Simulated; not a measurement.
**CsCl: single-point calculation**

The run: single-point calculation of CsCl (Fm-3m, 2 atoms in the cell). Method and program: DFT PBE, scalar-relativistic, plane waves, PAW, no spin polarisation.

The structure derives from a Materials Project entry. It belongs to a series of runs on one base structure; here: as before, with the keys of group bands set back to the reference's. Figures and captions count atoms from 1; the log counts them from 0 in places.

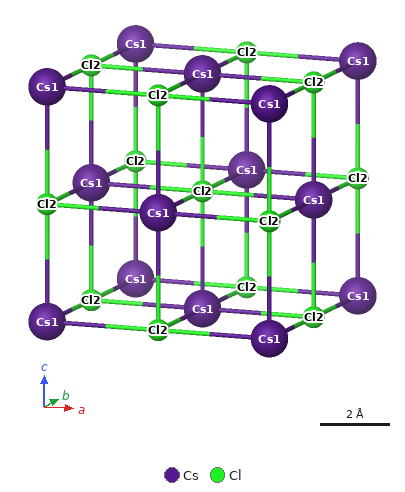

**Figure 1.** The structure (ball-and-stick view of the cell 4 times as large as that of the calculation, set on its symmetry axes, seen slightly off an axis; atoms are numbered from 1 in the order of the input).

Input
```yaml
crystal:
  lattice:
    - [0.0, 3.5065508129, 3.5065508129]
    - [3.5065508129, 0.0, 3.5065508129]
    - [3.5065508129, 3.5065508129, 0.0]
  atoms:
    - { symbol: Cs, position: [0.0, 0.0, 0.0] }
    - { symbol: Cl, position: [0.5, 0.5, 0.5] }
basis:
  ecutwfc: 280
kpoints:
  mp_grid: { grid: [2, 2, 2] }
hamiltonian:
  xc: pbe
scf:
  occupations: { method: gaussian, width: 0.1 }
  max_iter: 61
output:
  forces: true
  stress: true
  eigenvalues: true
```

Machine: 1 thread of an x86-64 CPU, shared host.

Run as:
```bash
dft run input.yaml --threads 1 --pin off --max-ram 1331MiB --backend cpu --events-out ev --progress --plain --runs-dir out
```

Output
```
Warning: basis.ecutwfc = 280 eV is below the records' recommended 420 eV, and the density's cutoff is lower with it unless basis.ecutrho_ratio is high enough to keep the records' density cutoff: compare with a run at a higher cutoff
Engine: dft, x86_64-unknown-linux-gnu
Pseudopotentials: kind: paw
Pseudopotential: Cs, paw, valence charge 9, recommended cutoff 420 eV (normal), Cs.paw
Pseudopotential: Cl, paw, valence charge 7, recommended cutoff 420 eV (normal), Cl.paw
Functional definition: PBE
  parameter kappa = 0.804
  parameter beta = 0.06672455060314922
  exchange = pbe_x(kappa = kappa, mu = beta*pi^2/3)
  correlation = pbe_c(beta = beta)
Crystal: 2 atoms, lattice volume = 86.232 Å³
Basis set: ecut = 280 eV, 941 PW (Γ), exchange–correlation on 60×60×60 points (8 copies of the dense FFT grid, shifted against one another)
Bands: 12, of which v1, the nominal top of the filled ones, is band 8 counted from 1 (7 counted from 0)
Symmetry: 48 space group operations
Space group: Fm-3m (ITA 225), of the structure as read, at distance tolerance 4.4e-5 Å
k-points: 3 of 8
Non-local potential: Cs, projectors of the file, l = 0: 3, l = 1: 2, l = 2: 2, l = 3: 2
Non-local potential: Cl, projectors of the file, l = 0: 2, l = 1: 2, l = 2: 2
PAW form: soft (Blöchl's): semilocal exchange-correlation on the pseudo side does not see the compensation charge
PAW one-centre angular grid: Cs, 194 points (default); XC on 64 Gauss nodes
PAW one-centre angular grid: Cl, 110 points (default); XC on 64 Gauss nodes
Initial density: superposition of atomic densities (neutral atoms: chi_scale 0, normalization atom), corrected by the library's trained network
Initial wavefunctions: pseudopotential atomic-orbital guess
Functional: x = pbe(κ = 0.804, μ = 0.2195149727645171), c = pbe(β = 0.06672455060314922)
SCF iter   1: F=—  HF=-6754.172799 eV  |F-HF|=—  |Δ(HF+E_count)|=         —  Δρ=1.52e-3  dr2=4.56e-4  ethr=1.77e-3  ⟨swp⟩=6.0  Hψ=216  notcnv=0
preconditioner: auto → none  [insulator: Δε(μ)=4.909 eV  Ē_g=11.999 eV  σ=0.100 eV  W_gap=1.00  n_scr=14 (ndim 8)  ℏωp=15.0 eV  f_vac=0.105  D(μ)=0.00/eV (n_scr^D=0)  ε∞_Penn≈2.6]
SCF iter   2: F=—  HF=-6754.173123 eV  |F-HF|=—  |Δ(HF+E_count)|=   3.24e-4  Δρ=6.82e-4  dr2=1.04e-4  ethr=2.85e-6  ⟨swp⟩=2.0  Hψ=80  notcnv=0
SCF iter   3: F=—  HF=-6754.173243 eV  |F-HF|=—  |Δ(HF+E_count)|=   1.20e-4  Δρ=3.16e-4  dr2=1.76e-5  ethr=6.48e-7  ⟨swp⟩=2.0  Hψ=53  notcnv=0
SCF iter   4: F=—  HF=-6754.173275 eV  |F-HF|=—  |Δ(HF+E_count)|=   3.25e-5  Δρ=4.20e-5  dr2=1.21e-6  ethr=1.10e-7  ⟨swp⟩=2.0  Hψ=45  notcnv=0
iter 5 did not close the SCF: its close was put off for the readings that it lacked (scf_convergence_deferred on its scf_iter line)
SCF iter   5: F=-6754.173275 eV  HF=-6754.173275 eV  |F-HF|=1.74e-8  |Δ(HF+E_count)|=   3.37e-8  Δρ=4.69e-6  dr2=2.83e-8  ethr=7.57e-9  ⟨swp⟩=2.0  Hψ=57  notcnv=0
SCF iter   6: F=-6754.173275 eV  HF=-6754.173275 eV  |F-HF|=1.01e-9  |Δ(HF+E_count)|=   5.14e-9  Δρ=1.18e-6  dr2=1.44e-9  ethr=1.77e-10  ⟨swp⟩=2.7  Hψ=121  notcnv=0
SCF 1 converged in 6 iterations: F = -6754.173275 eV  dr2 = 1.44e-9
  greatest PAW one-centre occupation: 0.925 electrons in one spin orbital (limit 2), on the Cs atom at site 0 (counted from 0), in its partial waves of l = 0
SCF converged after 6 iterations
Free energy (F): -6754.173275 eV
Harris-Foulkes:  -6754.173275 eV  (|F-HF|=1.01e-9)
Internal energy: -6754.173275 eV  (E = F + TS)
E sigma→0 (E₀):  -6754.173275 eV
Fermi energy:    3.602001 eV
--- Per-component energies (eV) ---
  E_band       = -79.435878
  E_kinetic    = 304.458239
  E_local      = -536.510899  (includes V_loc(G=0)·N_el)
  E_nonlocal   = 58.525400
  E_hartree    = 180.771738
  E_xc         = -282.556013
  E_vxc        = -249.887279  (∫ρ·V_xc dr)
  E_paw        = -5725.998989  (= ΣΔE_a)
  E_vpaw       = -17.565911  (= ΣTr[D̂ρ^β])
  E_aug_tail   = 0.000513  (compensation charges beyond the density's cutoff)
  E_ewald      = -752.863264
  E_smearing   = -0.000000  (= −TS)
  E_closure    = -0.000000  (closes the sum)
  Σ components = -6754.173275   (vs F -6754.173275, Δ=0.00e0)
--- Forces (eV/Å), atoms counted from 1 ---
  atom   1  Cs     0.00000000     0.00000000     0.00000000
  atom   2  Cl    -0.00000000     0.00000000     0.00000000
  max |Σ_I F_I| component: 1.45e-24 eV/Å
--- Stress (GPa, compression-positive) ---
        0.448711      -0.000000       0.000000
        0.000000       0.448711      -0.000000
        0.000000      -0.000000       0.448711
  P = ⅓ Tr σ = 0.4487 GPa (4.487 kbar)
--- Band table (eV) ---
  k-point 0: bands = ["-17.8164", "-10.7237", "-4.5356", "-4.5356", "-4.5356", "1.1314", "1.1314", "1.1314", "6.0490", "8.1593", "8.1593", "8.1593"]
  k-point 1: bands = ["-17.7833", "-10.7820", "-4.6465", "-4.5472", "-4.5472", "0.5161", "0.7955", "0.7955", "8.0828", "8.9037", "9.8394", "9.8394"]
  k-point 2: bands = ["-17.7753", "-10.7279", "-4.9419", "-4.6972", "-4.6972", "1.1387", "1.1513", "1.1513", "6.6507", "8.4744", "10.0523", "10.2702"]
```

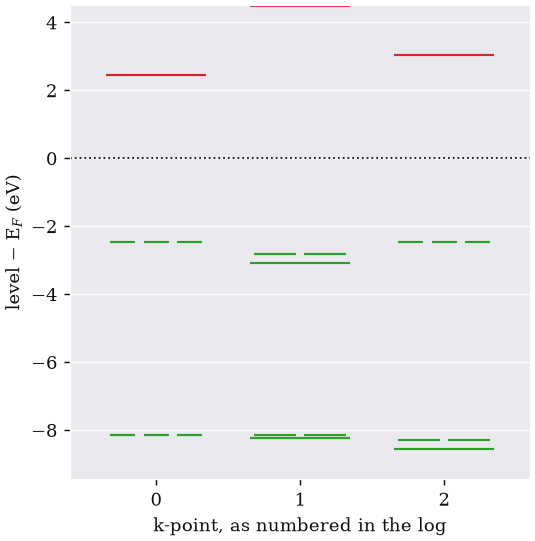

**Figure 2.** Kohn–Sham levels near the Fermi level (dotted) at the few k-points that the log prints; levels within 0.02 eV of each other stand side by side. Among these points the highest filled and lowest empty levels are 4.90 eV apart, which is the gap on the mesh.

Key numbers

```tsv
quantity	value
outcome	converged
space group (tolerance 0.01 Å)	Fm-3m (225)
electrons treated	16
free energy	−6754.1733 eV
Fermi energy	3.602 eV
gap on the k-point mesh	4.90 eV
pressure	0.45 GPa
largest force (length of the vector)	under 0.001 eV/Å
wall time	1.5 s
peak memory	0.3 GiB
```

Notes

The k-point mesh is coarse (a preliminary or cheap run), so energies and forces are approximate. Warnings of the run: the cutoff is below the recommended one.
